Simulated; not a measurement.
## Cost against accuracy in the optics of CdCl2 (model structure)

Aim: to see which settings the spectrum of CdCl2 (model structure) depends on, and what each costs. The cell was made here by substitution or stacking, whether or not such a phase is known.

Main program and level: unnamed code; DFT, PBE, plane-wave PAW, default files, scalar-relativistic, independent-particle optical response without local fields.

### Step 1. Set-up

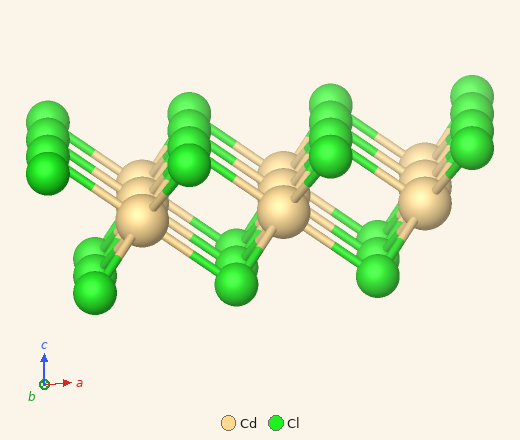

The starting structure, seen nearly edge on (cadmium orange, chlorine green). 3×3×1 cells are drawn. Bonds to atoms that aren't drawn are left out. Some periodic images of atoms are drawn too.

The cell holds 3 atoms: 1 Cd and 2 Cl. Its edges and angles: a = 3.617 Å, b = 3.617 Å, c = 29.498 Å, α = 90.0°, β = 90.0°, γ = 60.0°. All Br replaced by Cl in a single layer of CdBr2. Vacuum lies along c. The height across the vacuum is the one that the program set for its solve, not the one typed.

### Step 2. Relaxation

The structure was built or cut out here, so it is relaxed before any spectrum is computed.

This step: DFT, PBE, plane-wave PAW, default files, scalar-relativistic, relaxation.

input.yaml

```yaml
crystal:
  lattice:
    - [3.61671875, 0.0, 0.0]
    - [1.80835938, 3.13217031, 0.0]
    - [0.0, 0.0, 19.11166667]
  atoms:
    - { symbol: Cd, position: [0.66666667, 0.66666667, 0.5] }
    - { symbol: Cl, position: [0.0, 0.0, 0.57453876] }
    - { symbol: Cl, position: [0.33333333, 0.33333333, 0.42546124] }
  periodic: [true, true, false]
kpoints:
  mp_grid: { grid: [9, 9, 1] }
scf:
  occupations: { method: fermi_dirac, width: 0.05 }
hamiltonian:
  xc: pbe
  pseudopotentials: { kind: paw }
output:
  forces: true
  stress: true
relax:
  f_tol: 0.02
  max_steps: 50
  cell: {}
```

The run is started by

```
$ dft run input.yaml --threads 4 --pin off --max-ram 8192MiB --backend cpu --events-out ev --progress --plain --runs-dir out
```

Numbers of over 12 decimals in the logs are rounded to 6 here.

What it wrote:

```text
[...]
F+E_penalty+E_count = -10416.76317032 eV   max|allowed force component| = 6.813e-4 eV/Å   (the final SCF, on the basis selected at the relaxed cell)
  cell:  # Å, volume = 389.4064 Å³
    - [3.904255, -3.116253920069198e-9, 0]
    - [1.952128, 3.381184, 0]
    - [0, 0, 29.498240]
  atoms:
    - { symbol: Cd, position: [0.666667, 0.666667, 0.323946] }
    - { symbol: Cl, position: [0, 1.9723226791702736e-19, 0.372653] }
    - { symbol: Cl, position: [0.333333, 0.333333, 0.275239] }
[key lines of the parts left out:]
SCF converged after 6 iterations
Free energy (F): -10416.763170 eV
Fermi energy:    -6.016104 eV
P = ½ c Tr σ = 0.0078 N/m
```

Elapsed: 8.3 s, on 4 threads of Intel Xeon Platinum 8375C at 2.90GHz (Ice Lake), shared host; peak memory 0.72 GiB.

With the open boundary the program solves in a cell lengthened to 29.5 Å along the normal; volumes below are of that cell.

Relaxation path:

```tsv
step	energy less that of the first step (eV)	largest force component (eV/Å)	volume (Å³)
1	0.0000	1.2363	334.16
2	-0.3268	0.1725	359.16
3	-0.3767	0.0515	377.89
4	-0.3840	0.0001	388.40
5*	-0.3859	0.0003	388.40
6	-0.3859	0.0007	389.41
7*	-0.3859	0.0007	389.41
```

Relaxation steps marked * repeat the geometry before them on a plane-wave basis chosen anew for their cell, so energy and pressure can jump there.

Forces are held to the 12 operations that the run works with; a distortion that breaks them can't arise in this run.

```tsv
cell as run	before	after	change
a (Å)	3.617	3.904	+8.0 %
b (Å)	3.617	3.904	+8.0 %
```

The atoms that moved most (Å, along periodic axes as changes of fractional coordinates times the final cell, across vacuum about the mean position):

```tsv
atom	dx	dy	dz	length
Cl2	0.000	0.000	0.012	0.012
Cl3	0.000	0.000	-0.012	0.012
```

Final coordinates:

```
Cd Cl
1.0
     3.90426    0.00000    0.00000
     1.95213    3.38118    0.00000
     0.00000    0.00000   29.49824
Cd Cl
1 2
Direct
  0.66667 0.66667 0.32395
  0.00000 0.00000 0.37265
  0.33333 0.33333 0.27524
```

The relaxation ends with a largest force component of 6.8e-4 eV/Å.

### Step 3. Spectrum

With the density converged, the vertical transitions are summed over the zone.

This step: DFT, PBE, plane-wave PAW, default files, scalar-relativistic, independent-particle optical response without local fields.

input.yaml

```yaml
crystal:
  lattice:
    - [3.9042552544, -3.1e-09, 0.0]
    - [1.9521276299, 3.3811842316, 0.0]
    - [0.0, 0.0, 17.87]
  atoms:
    - { symbol: Cd, position: [0.6666666667, 0.6666666667, 0.5] }
    - { symbol: Cl, position: [0.0, 0.0, 0.580401794] }
    - { symbol: Cl, position: [0.3333333333, 0.3333333333, 0.419598206] }
kpoints:
  mp_grid: { grid: [8, 8, 1] }
scf:
  occupations: { method: fixed }
hamiltonian:
  xc: pbe
  pseudopotentials: { kind: paw }
output:
  optics:
    e_range: [0, 20]
    de: 0.05
    sigma: 0.05
    nscf_kmesh: { grid: [15, 15, 1] }
    bands: { spectra_wanted_up_to: 20 }
```

What it wrote:

```text
[...]
Crystal: 3 atoms, lattice volume = 235.902 Å³
Basis set: ecut = 420 eV, 4655 PW (Γ)
Bands: 21, of which v1, the nominal top of the filled ones, is band 17 counted from 1 (16 counted from 0)
[...]
k-points: 10 of 64
[...]
SCF 1 converged in 9 iterations: F = -10416.763181 eV  dr2 = 7.17e-12
[...]
SCF converged after 9 iterations
Free energy (F): -10416.763181 eV
[...]
Fermi energy:    -4.319117 eV
[...]
(head of the table of spectra)
# eps_inf(xx yy zz) = 1.965703 1.965703 1.856592
# eps_inf_bands = all
# eps_inf_summed_bands(xx yy zz) = 1.935586 1.935586 1.826383
# eps_inf_completed(xx yy zz) = 1.965703 1.965703 1.856592
# k_sum = mesh_cells
# eps2_relative_error = 0.0003
# eps_inf_relative_error = 0.0041
# f_sum_n_eff(xx yy zz) = 17.230535 17.230535 17.194425 of n_electrons = 34.000000
# f_sum_n_eff_momentum_only(xx yy zz) = 19.323599 19.323599 19.166176
# n_bands = 78
# n_bands_set_by = photon_energy
# valid_up_to_ev = 25.856527
# evaluated_top_ev = 129.150000
# all_electron_strengths = true
# band_completion = completed
# lanczos_steps = 7
# wanted_up_to_ev = 20.000000
# change_inside_cells = 0.0007 (estimated)
```

Elapsed: 17 s, on 4 threads; peak memory 1.3 GiB; 65 s of CPU time.

This step gave:

- static polarisability along x: 1.373 Å
- onset (0.5 % absorbance, or the direct gap if higher): 4.354 eV
- strongest absorbance peak: 7.201 eV
- peak absorbance: 27.55 %
- least direct gap on the mesh: 3.902 eV
- bands summed: 78
- spectra valid up to: 25.86 eV
- program's estimate of the k-sum error in Im epsilon: 0.03 %
- electrons in the f-sum: 17.23

The absorbance of the free sheet, E ∥ x or y has structure finer than the step of the table below, so its rows give means over 1 eV, whole bins alone (the curve runs from 0 to 20 eV). Peaks (eV: height): 6.1: 14.8, 7.2: 27.6, 9.8: 15.7, 11.1: 16.0, 13.1: 9.89, 15.6: 7.96.

Absorbance of the free sheet, E ∥ x or y against photon energy; means over each step:

```tsv
photon energy (eV)	absorbance of the free sheet, E ∥ x or y (%)
3	0
4	0.368
5	3.17
6	7.74
7	11.2
8	5.30
9	7.72
10	11.3
11	10.6
12	6.23
13	7.51
14	5.05
15	5.67
16	6.22
17	3.89
18	4.17
19	3.94
```

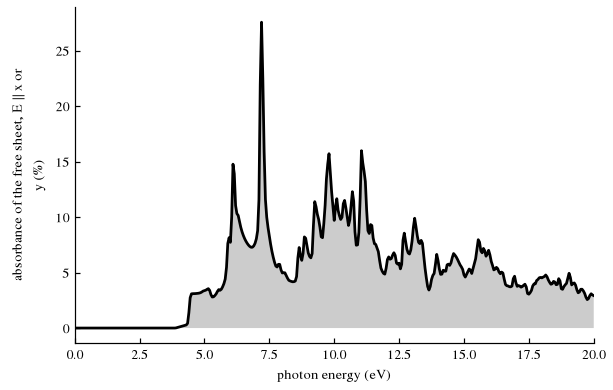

Absorbance of the free sheet, E ∥ x or y, plotted against photon energy.

### Step 4. Biaxial strain, x +4.0 %, y +4.0 %

Deforming the cell changes overlaps and with them gaps and oscillator strengths.

input.yaml: that of step 3 with these lines changed.

```diff
@@ -2,4 +2,4 @@
   lattice:
-    - [3.9042552544, -3.1e-09, 0.0]
-    - [1.9521276299, 3.3811842316, 0.0]
+    - [4.0604254646, -3.2e-09, 0.0]
+    - [2.0302127351, 3.5164316009, 0.0]
     - [0.0, 0.0, 17.87]
```

What it wrote:

```text
[...]
Crystal: 3 atoms, lattice volume = 255.152 Å³
Basis set: ecut = 420 eV, 4967 PW (Γ)
Bands: 21, of which v1, the nominal top of the filled ones, is band 17 counted from 1 (16 counted from 0)
[...]
k-points: 10 of 64
[...]
SCF 1 converged in 9 iterations: F = -10416.686940 eV  dr2 = 4.92e-13
[...]
SCF converged after 9 iterations
Free energy (F): -10416.686940 eV
[...]
Fermi energy:    -4.704744 eV
[...]
(head of the table of spectra)
# eps_inf(xx yy zz) = 1.967294 1.967294 1.834735
# eps_inf_bands = all
# eps_inf_summed_bands(xx yy zz) = 1.939621 1.939621 1.806855
# eps_inf_completed(xx yy zz) = 1.967294 1.967294 1.834735
# k_sum = mesh_cells
# eps2_relative_error = 0.0013
# eps_inf_relative_error = 0.0041
# f_sum_n_eff(xx yy zz) = 17.243089 17.243089 17.185645 of n_electrons = 34.000000
# f_sum_n_eff_momentum_only(xx yy zz) = 19.369186 19.369186 19.175791
# n_bands = 82
# n_bands_set_by = photon_energy
# valid_up_to_ev = 26.084640
# evaluated_top_ev = 129.300000
# all_electron_strengths = true
# band_completion = completed
# lanczos_steps = 7
# wanted_up_to_ev = 20.000000
# change_inside_cells = 0.0006 (estimated)
```

Elapsed: 18 s, on 4 threads; peak memory 1.4 GiB.

Read-outs, printed or worked out from the files:

| Item | Value |
| --- | --- |
| static polarisability along x | 1.376 Å |
| onset (0.5 % absorbance, or the direct gap if higher) | 3.901 eV |
| strongest absorbance peak | 7.111 eV |
| peak absorbance | 20.21 % |
| least direct gap on the mesh | 3.584 eV |
| bands summed | 82 |
| spectra valid up to | 26.08 eV |
| program's estimate of the k-sum error in Im epsilon | 0.13 % |
| electrons in the f-sum | 17.24 |

The atoms keep their fractional positions in the strained cell; they aren't relaxed.

The absorbance of the free sheet has structure finer than the step of the table below, so its rows give means over 1 eV, whole bins alone (the curve runs from 0 to 20 eV). Peaks (eV: height): base run 6.1: 14.8, 7.2: 27.6, 9.8: 15.7, 11.1: 16.0, 13.1: 9.89, 15.6: 7.96; biaxial strain, x +4.0 %, y +4.0 % 5.7: 13.2, 6.5: 12.3, 7.1: 20.0, 8.8: 8.73, 9.7: 11.8, 10.8: 14.0, 11.0: 14.3.

The runs together. Absorbance of the free sheet against photon energy; means over each step:

```tsv
photon energy (eV)	base run (%)	biaxial strain, x +4.0 %, y +4.0 % (%)
3	0	0
4	0.368	1.86
5	3.17	4.25
6	7.74	8.20
7	11.2	7.89
8	5.30	4.83
9	7.72	8.31
10	11.3	8.98
11	10.6	9.24
12	6.23	5.39
13	7.51	6.14
14	5.05	5.34
15	5.67	5.87
16	6.22	5.16
17	3.89	4.28
18	4.17	4.61
19	3.94	3.12
```

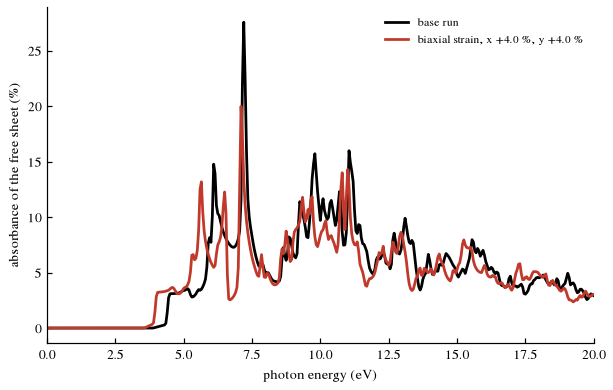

Absorbance of the free sheet against photon energy.

The static polarisability hardly moves (1.373 to 1.376 Å), the least direct gap goes from 3.90 to 3.58 eV, the onset goes from 4.35 to 3.90 eV and the strongest peak goes from 7.20 to 7.11 eV, at about the same cost.

### Step 5. Summary of results

| Quantity | Value |
| --- | --- |
| static polarisability along x | 1.37 Å |
| onset (0.5 % absorbance, or the direct gap if higher) | 4.35 eV |
| strongest absorbance peak | 7.20 eV |
| peak absorbance | 27.6 % |

**Reading.** The static polarisability changes by under 1 % in “biaxial strain, x +4.0 %, y +4.0 %”. The absorbance passes 0.5 % only at 4.35 eV, 0.45 eV above the least direct gap: the lowest transitions are weak or forbidden for this polarisation, or few states take part. Excitons and phonon-assisted transitions are missing, and so are local fields; PBE gaps are as a rule too small, which pulls the onset down and the polarisability up. In the base run ε includes the program's bounded estimate of what the bands above those summed add. In the base run the cell is 17.9 Å high, and the in-plane polarisability is (ε − 1) times that height over 4π; a run in another cell uses its own height.

[Logs are printed without paths, hosts, clocks, repeated set-up lines and the standing remarks that a program may print on its own settings, such as how far it seeks lower states.]

[Hosts, paths, dates, database ids (printed as entryN), source tags and the programs' standing remarks are cut or masked in the printed files.]
